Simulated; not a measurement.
## Run report: BP, geometry relaxation (part 1 of 2)

System: BP (F-43m, 2 atoms in the cell).
Method: DFT PBE, scalar-relativistic, plane waves, PAW, no spin polarisation.

The structure derives from an entry of the Crystallography Open Database. It belongs to a series of runs on one base structure; here: relaxed at 18 GPa. Figures and captions count atoms from 1; the log counts them from 0 in places.

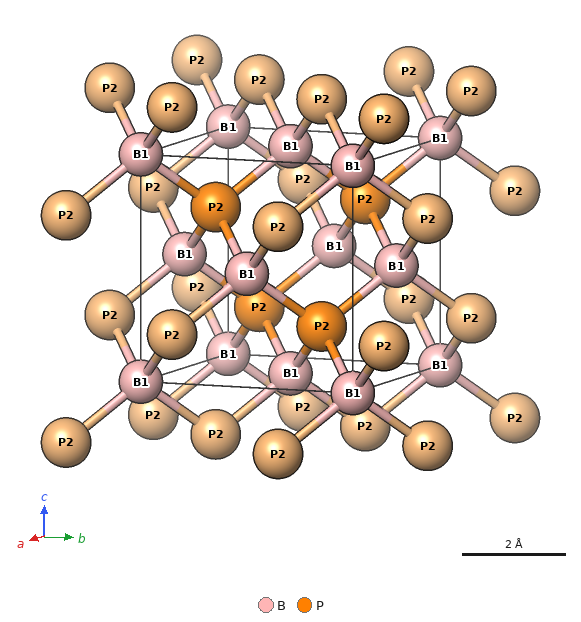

Fig. 1: The input geometry (ball-and-stick view of the cell 4 times as large as that of the calculation, set on its symmetry axes, seen slightly off an axis; neighbours outside the cell are drawn fainter; atoms are numbered from 1 in the order of the input).

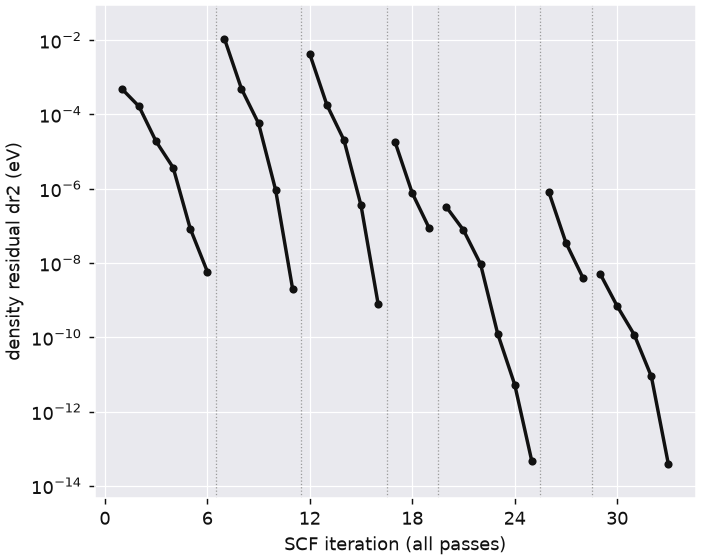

Fig. 2: Convergence of the self-consistent field: density residual dr2 against the SCF iteration. The dotted lines part the SCF passes of the relaxation: geometry steps, rejected trials and re-solves on a re-selected basis. The 7 passes take 3 to 6 iterations each, 33 in all.

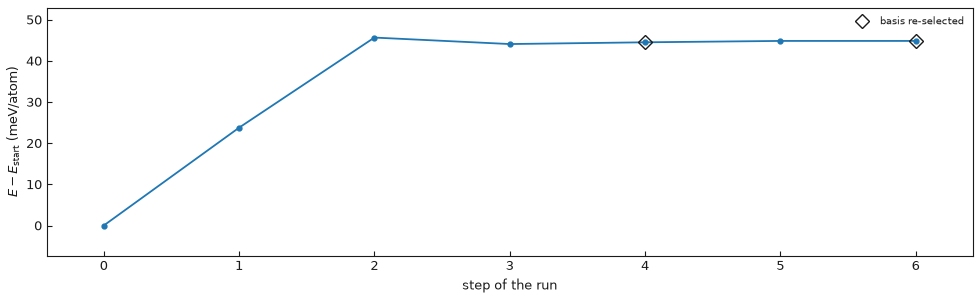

Fig. 3: Progress of the relaxation, step by step (the first geometry is step 0 here and step 1 in the log).

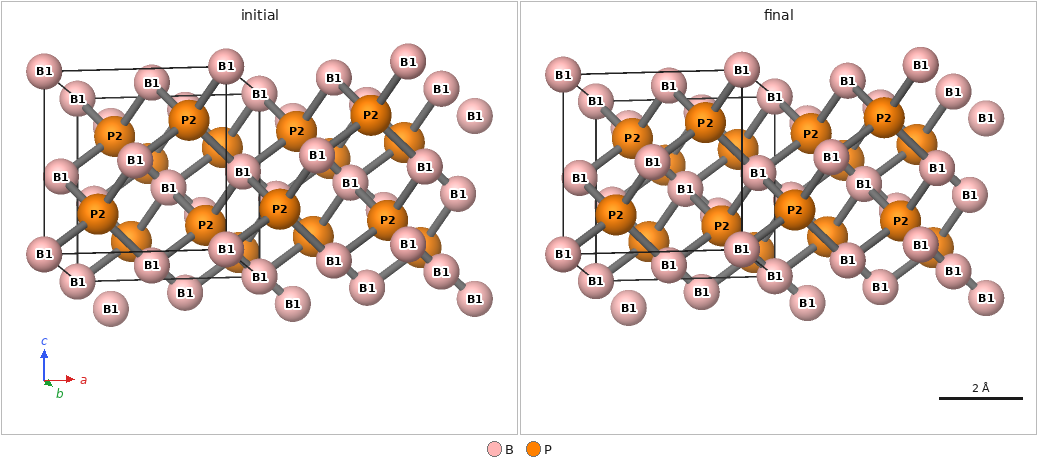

Fig. 4: Before (left) and after (right) the relaxation, at one scale (ball-and-stick view of the cell 4 times as large as that of the calculation, set on its symmetry axes, repeated 2 × 2 × 1, seen at an oblique angle). The atoms keep their places relative to the cell (all moves are under 0.005 Å). The volume changes by −5.2 %, with a = b = c 4.488 → 4.409 Å (−1.8 %). Among the contacts that change: B1–P2 1.943 → 1.909 Å. The space group stays F-43m (No. 216). Over 4 geometry steps the energy rises by 44.8 meV per atom. With the target pressure of 18 GPa, the enthalpy E + pV changes by −20.9 meV per atom. All forces vanish by symmetry, so only the cell relaxes. The pressure goes from 7.00 to 18.00 GPa. 1 further SCF at an unchanged geometry re-selected the plane-wave basis for the new cell. The energy change given includes the shifts at the re-selections in mid-walk, which come without any move. A last SCF at the same geometry on a re-selected plane-wave basis shifts the energy by next to nothing (0.0 meV per atom). (Atoms are counted from 1 in the order of the input.)

The input that produced these results follows, with the program's output.

Input file:
```yaml
crystal:
  lattice:
    - [0.0, 2.2440585177, 2.2440585177]
    - [2.2440585177, 0.0, 2.2440585177]
    - [2.2440585177, 2.2440585177, 0.0]
  atoms:
    - { symbol: B, position: [0.0, 0.0, 0.0] }
    - { symbol: P, position: [0.75, 0.75, 0.75] }
basis:
  ecutwfc: 420
kpoints:
  mp_grid: { grid: [10, 10, 10] }
hamiltonian:
  xc: pbe
scf:
  occupations: { method: fixed }
output:
  forces: true
  stress: true
  eigenvalues: true
relax:
  adjacent_minimum: "off"
  f_tol: 0.001
  max_steps: 60
  cell: { stress_tol: 0.02, p_target: 18.0 }
```

Run as:
```bash
dft run input.yaml --threads 1 --pin off --max-ram 3072MiB --backend cpu --events-out ev --progress --plain --runs-dir out
```

Output:
```
Engine: dft, aarch64-unknown-linux-gnu
Pseudopotentials: kind: paw
Pseudopotential: B, paw, valence charge 3, recommended cutoff 420 eV (normal), B.paw
Pseudopotential: P, paw, valence charge 5, recommended cutoff 420 eV (normal), P.paw
Functional definition: PBE
  parameter kappa = 0.804
  parameter beta = 0.06672455060314922
  exchange = pbe_x(kappa = kappa, mu = beta*pi^2/3)
  correlation = pbe_c(beta = beta)
Crystal: 2 atoms, lattice volume = 22.601 Å³
Basis set: ecut = 420 eV, 459 PW (Γ), exchange–correlation on 48×48×48 points (8 copies of the dense FFT grid, shifted against one another)
Bands: 8, of which v1, the nominal top of the filled ones, is band 4 counted from 1 (3 counted from 0)
Symmetry: 24 space group operations
Space group: F-43m (ITA 216), of the structure as read, at distance tolerance 2.8e-5 Å
k-points: 47 of 1000 (time reversal used)
Non-local potential: B, projectors of the file, l = 0: 2, l = 1: 2, l = 2: 1
Non-local potential: P, projectors of the file, l = 0: 2, l = 1: 2, l = 2: 2
PAW form: soft (Blöchl's): semilocal exchange-correlation on the pseudo side does not see the compensation charge
PAW one-centre angular grid: B, 110 points (default); XC on 64 Gauss nodes
PAW one-centre angular grid: P, 110 points (default); XC on 64 Gauss nodes
Initial density: superposition of atomic densities (neutral atoms: chi_scale 0, normalization atom), corrected by the library's trained network
Initial wavefunctions: pseudopotential atomic-orbital guess
Functional: x = pbe(κ = 0.804, μ = 0.2195149727645171), c = pbe(β = 0.06672455060314922)
SCF iter   1: F=—  HF=-912.427363 eV  |F-HF|=—  |Δ(HF+E_count)|=         —  Δρ=1.63e-3  dr2=4.84e-4  ethr=1.77e-3  ⟨swp⟩=5.1  Hψ=2752  notcnv=0  defer=87
preconditioner: auto → none  [insulator: Δε(μ)=1.193 eV  Ē_g=13.048 eV  n_scr=0 (ndim 8)  ℏωp=22.1 eV  f_vac=0.000  ε∞_Penn≈3.9]
SCF iter   2: F=—  HF=-912.427475 eV  |F-HF|=—  |Δ(HF+E_count)|=   1.13e-4  Δρ=8.90e-4  dr2=1.64e-4  ethr=6.06e-6  ⟨swp⟩=2.3  Hψ=1034  notcnv=0  defer=89
SCF iter   3: F=—  HF=-912.427452 eV  |F-HF|=—  |Δ(HF+E_count)|=   2.37e-5  Δρ=4.23e-4  dr2=1.87e-5  ethr=2.05e-6  ⟨swp⟩=2.0  Hψ=541  notcnv=0  defer=88
SCF iter   4: F=—  HF=-912.427476 eV  |F-HF|=—  |Δ(HF+E_count)|=   2.41e-5  Δρ=1.17e-4  dr2=3.68e-6  ethr=2.33e-7  ⟨swp⟩=2.0  Hψ=569  notcnv=0  defer=84
iter 5 did not close the SCF: its close was put off for the readings that it lacked (scf_convergence_deferred on its scf_iter line)
SCF iter   5: F=-912.427475 eV  HF=-912.427475 eV  |F-HF|=5.32e-8  |Δ(HF+E_count)|=   8.59e-7  Δρ=1.77e-5  dr2=8.40e-8  ethr=4.60e-8  ⟨swp⟩=2.1  Hψ=553  notcnv=0  defer=84
SCF iter   6: F=-912.427475 eV  HF=-912.427475 eV  |F-HF|=4.18e-9  |Δ(HF+E_count)|=   1.65e-8  Δρ=4.54e-6  dr2=5.86e-9  ethr=1.05e-9  ⟨swp⟩=7.2  Hψ=2489  notcnv=0
SCF 1 converged in 6 iterations: F = -912.427475 eV  dr2 = 5.86e-9
  greatest PAW one-centre occupation: 0.776 electrons in one spin orbital (limit 2), on the P atom at site 1 (counted from 0), in its partial waves of l = 0
relax step   1: F+E_penalty+E_count = -912.42747497 eV  Δ(F+E_penalty+E_count) = +0.000e0 eV  max|allowed force component| = 3.331e-16 eV/Å  Δτ_max = 0.0000 Å  P = +7.000 GPa  Ω = 22.601 Å³  (6 SCF iters, dr2 threshold 1.00e-7 eV, accepted)
Crystal: 2 atoms, lattice volume = 21.852 Å³
Basis set: ecut = 420 eV, 411 PW (Γ), exchange–correlation on 48×48×48 points (8 copies of the dense FFT grid, shifted against one another)
Initial density: handed on by an earlier stage of this run
Initial wavefunctions: those handed on with the density
iter 1 solved again at ethr=1.39e-4 eV; its pass at ethr=3.10e-3 eV (dr2=1.11e-2 eV) is discarded
SCF iter   1: F=—  HF=-912.383621 eV  |F-HF|=—  |Δ(HF+E_count)|=         —  Δρ=6.27e-3  dr2=1.10e-2  ethr=1.39e-4  ⟨swp⟩=1.2  Hψ=2795  notcnv=0  defer=79
preconditioner: auto → none  [insulator: Δε(μ)=1.196 eV  Ē_g=13.313 eV  n_scr=0 (ndim 8)  ℏωp=22.5 eV  f_vac=0.000  ε∞_Penn≈3.8]
SCF iter   2: F=—  HF=-912.380079 eV  |F-HF|=—  |Δ(HF+E_count)|=   3.54e-3  Δρ=1.41e-3  dr2=4.88e-4  ethr=1.37e-4  ⟨swp⟩=2.8  Hψ=647  notcnv=0  defer=88
SCF iter   3: F=—  HF=-912.379954 eV  |F-HF|=—  |Δ(HF+E_count)|=   1.24e-4  Δρ=5.01e-4  dr2=5.73e-5  ethr=6.11e-6  ⟨swp⟩=3.0  Hψ=662  notcnv=0  defer=88
SCF iter   4: F=—  HF=-912.379953 eV  |F-HF|=—  |Δ(HF+E_count)|=   1.32e-6  Δρ=8.87e-5  dr2=9.19e-7  ethr=7.17e-7  ⟨swp⟩=2.0  Hψ=564  notcnv=0  defer=66
SCF iter   5: F=-912.379954 eV  HF=-912.379954 eV  |F-HF|=2.78e-9  |Δ(HF+E_count)|=   9.52e-7  Δρ=4.56e-6  dr2=1.94e-9  ethr=2.50e-9  ⟨swp⟩=8.9  Hψ=2751  notcnv=0
SCF 2 converged in 5 iterations: F = -912.379954 eV  dr2 = 1.94e-9
  greatest PAW one-centre occupation: 0.778 electrons in one spin orbital (limit 2), on the P atom at site 1 (counted from 0), in its partial waves of l = 0
relax step   2: F+E_penalty+E_count = -912.37995394 eV  Δ(F+E_penalty+E_count) = +4.752e-2 eV  max|allowed force component| = 1.110e-16 eV/Å  Δτ_max = 0.0000 Å  P = +13.777 GPa  Ω = 21.852 Å³  energy of the carried Pulay correction = +6.648e-4 eV  (5 SCF iters, dr2 threshold 2.00e-7 eV, accepted)
Crystal: 2 atoms, lattice volume = 21.409 Å³
iter 1 solved again at ethr=5.18e-5 eV; its pass at ethr=3.10e-3 eV (dr2=4.14e-3 eV) is discarded
SCF iter   1: F=—  HF=-912.337585 eV  |F-HF|=—  |Δ(HF+E_count)|=         —  Δρ=3.94e-3  dr2=4.20e-3  ethr=5.18e-5  ⟨swp⟩=1.7  Hψ=2771  notcnv=0  defer=79
preconditioner: auto → none  [insulator: Δε(μ)=1.151 eV  Ē_g=13.468 eV  n_scr=0 (ndim 8)  ℏωp=22.7 eV  f_vac=0.000  ε∞_Penn≈3.8]
SCF iter   2: F=—  HF=-912.336223 eV  |F-HF|=—  |Δ(HF+E_count)|=   1.36e-3  Δρ=8.75e-4  dr2=1.81e-4  ethr=5.18e-5  ⟨swp⟩=2.8  Hψ=643  notcnv=0  defer=88
SCF iter   3: F=—  HF=-912.336181 eV  |F-HF|=—  |Δ(HF+E_count)|=   4.25e-5  Δρ=3.05e-4  dr2=2.04e-5  ethr=2.26e-6  ⟨swp⟩=2.0  Hψ=565  notcnv=0  defer=85
SCF iter   4: F=—  HF=-912.336180 eV  |F-HF|=—  |Δ(HF+E_count)|=   3.59e-7  Δρ=5.61e-5  dr2=3.54e-7  ethr=2.55e-7  ⟨swp⟩=2.0  Hψ=564  notcnv=0  defer=88
SCF iter   5: F=-912.336181 eV  HF=-912.336181 eV  |F-HF|=1.04e-9  |Δ(HF+E_count)|=   3.67e-7  Δρ=2.92e-6  dr2=7.98e-10  ethr=2.50e-9  ⟨swp⟩=8.3  Hψ=2781  notcnv=0
SCF 3 converged in 5 iterations: F = -912.336181 eV  dr2 = 7.98e-10
  greatest PAW one-centre occupation: 0.779 electrons in one spin orbital (limit 2), on the P atom at site 1 (counted from 0), in its partial waves of l = 0
relax step   3: F+E_penalty+E_count = -912.33618064 eV  Δ(F+E_penalty+E_count) = +4.377e-2 eV  max|allowed force component| = 9.252e-17 eV/Å  Δτ_max = 0.0000 Å  P = +18.291 GPa  Ω = 21.409 Å³  energy of the carried Pulay correction = +1.068e-3 eV  (5 SCF iters, dr2 threshold 2.00e-7 eV, accepted)
Crystal: 2 atoms, lattice volume = 21.437 Å³
iter 1 solved again at ethr=2.19e-7 eV; its pass at ethr=3.10e-3 eV (dr2=1.75e-5 eV) is discarded
SCF iter   1: F=—  HF=-912.339332 eV  |F-HF|=—  |Δ(HF+E_count)|=         —  Δρ=2.56e-4  dr2=1.77e-5  ethr=2.19e-7  ⟨swp⟩=1.0  Hψ=2631  notcnv=0  defer=3
preconditioner: auto → none  [insulator: Δε(μ)=1.122 eV  Ē_g=13.453 eV  n_scr=0 (ndim 8)  ℏωp=22.7 eV  f_vac=0.000  ε∞_Penn≈3.8]
SCF iter   2: F=—  HF=-912.339327 eV  |F-HF|=—  |Δ(HF+E_count)|=   5.56e-6  Δρ=5.71e-5  dr2=7.61e-7  ethr=2.19e-7  ⟨swp⟩=2.3  Hψ=545  notcnv=0  defer=5
SCF iter   3: F=-912.339326 eV  HF=-912.339326 eV  |F-HF|=1.21e-8  |Δ(HF+E_count)|=   1.93e-7  Δρ=1.99e-5  dr2=8.50e-8  ethr=2.50e-9  ⟨swp⟩=6.8  Hψ=2627  notcnv=0
SCF 4 converged in 3 iterations: F = -912.339326 eV  dr2 = 8.50e-8
```

Run time: the PBE cell relaxation behind this (2 atoms in its input) needed 9.5 s (wall time) on one thread of Arm Neoverse V1, with a peak memory of 0.27 GiB. The host was shared, and the program was a development build.
